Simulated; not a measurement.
# AgI: band edges and thermopower

AgI (space group P6₃mc, No. 186); a = 4.590 Å and c = 7.520 Å. Bands from the unnamed code (PBE and spin–orbit coupling, 12 × 12 × 8 k-points) were interpolated to a fine mesh. The Boltzmann equation is solved for rigid bands with a constant relaxation time τ. The cell is the measured one.

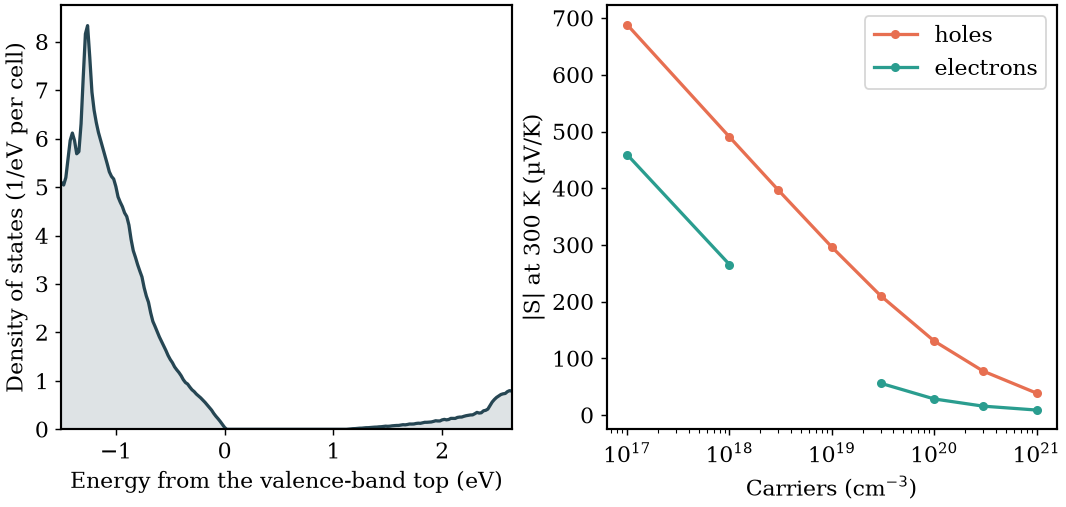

The computed gap is 1.14 eV; gaps from PBE are as a rule too small. Within 0.3 eV of the edges of the gap the cell has 0.14 states below and 0.0091 above, both spins counted. Where an edge holds more states, the same number of carriers leaves the Fermi level further out of the band, so |S| is larger for holes: 131 against 29 µV/K for electrons at 10²⁰ cm⁻³. Points that the mesh of k-points doesn't resolve are missing.

Measured cost of this study's runs, whether or not they are used above (AgI, 4 atoms), all on 2 threads of AMD EPYC 9R45 (Zen 5), shared host:

| program | run | level | k-mesh | cutoff | dense mesh | runs | wall time |
| --- | --- | --- | --- | --- | --- | --- | --- |
| unnamed code | SCF | PBE | 6×6×4 | 420 eV | – | 1 | 1.5 s |
| unnamed code | relaxation of atoms | PBE | 9×9×4 | 420 eV | – | 1 | 12 s |
| unnamed code | SCF | PBE | 9×9×4 | 420 eV | – | 1 | 6.1 s |
| unnamed code | SCF, dense-mesh levels and bands, from a saved state | PBE | 9×9×4 | 420 eV | 18×18×8 | 1 | 18 s |
| unnamed code | SCF and states at listed k-points, from a saved state | PBE | 9×9×4 | 420 eV | – | 1 | 10 s |
| BoltzTraP2 | BoltzTraP2 interpolation and integration | PBE | – | – | 18×18×8 | 1 | 2.8 s |
| unnamed code | relaxation of atoms and states at listed k-points | PBE | 6×6×4 | 420 eV | – | 6 | 3.5 to 9.5 s each |
| unnamed code | DFPT phonons | PBE | 9×9×4 | 420 eV | – | 1 | 1.8 min |
| unnamed code | SCF | PBE, spin-orbit | 9×9×4 | 420 eV | – | 1 | 21 s |
| unnamed code | SCF, dense-mesh levels and bands, from a saved state | PBE, spin-orbit | 9×9×4 | 420 eV | 12×12×8 | 1 | 82 s |
| unnamed code | SCF and states at listed k-points, from a saved state | PBE, spin-orbit | 9×9×4 | 420 eV | – | 1 | 65 s |
